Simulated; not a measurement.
Si2N2O (Sinoite), computed twice by G0W0.

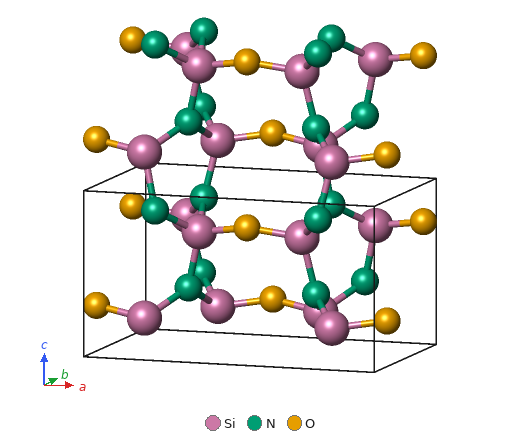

The structure (silicon pink, nitrogen teal, oxygen orange). 1×1×2 conventional cells are drawn. Some periodic images of atoms are drawn too.

```
Si N O
1.0
     4.43450   -2.74650    0.00000
     4.43450    2.74650    0.00000
     0.00000    0.00000    4.84900
Si N O
4 4 2
Direct
  0.02686 0.32739 0.27561
  0.97314 0.67261 0.77561
  0.67261 0.97314 0.27561
  0.32739 0.02686 0.77561
  0.09596 0.34300 0.61977
  0.90404 0.65700 0.11977
  0.65700 0.90404 0.61977
  0.34300 0.09596 0.11977
  0.79221 0.20779 0.22523
  0.20779 0.79221 0.72523
```

Geometry: measured cell, ions relaxed with LDA. The runs that relaxed it are not among those shown.

The first (start LDA, 4×4×4 mesh, 301 empty bands, screening to 108 eV, plasmon pole, PAW set soft_1 files; 1 × NVIDIA H100 80GB HBM3 (shared by 6 runs) with 3 threads of AMD EPYC 7R13 (Zen 3), shared host) gave, on its mesh: starting gap 4.94 eV, G0W0 gap 6.86 eV, RPA ε∞ (mean) 3.26, 47 s.

The second changes files from PAW set soft_1 to hard PAW and frequency model from plasmon pole to contour deformation. What does it give?

It gave: starting gap 4.95 eV, G0W0 gap 6.90 eV, RPA ε∞ (mean) 3.26, 74 s. The G0W0 gap moves by +0.05 eV, +0.01 eV from the start and +0.04 eV from the correction. Σc changes by −0.05 eV at the valence top and −0.01 eV at the conduction bottom, and Σx − Vxc between them by −0.002 eV.

Limits: not at the basis limit.

[Paths, hosts, dates, memory and timing lines, banners, echoed tables and standing remarks are left out of the program output.]

[Logs are printed without paths, hosts, clocks, repeated set-up lines and the standing remarks that a program may print on its own settings, such as how far it seeks lower states.]

[Runs of the session that timed out or met a known fault of the program may be left out.]

[Cells called generated may have been cut or substituted from an entry of the Crystallography Open Database or the Materials Project.]

[Hosts, paths, dates, database ids (printed as entryN), source tags and the programs' standing remarks are cut or masked in the printed files.]
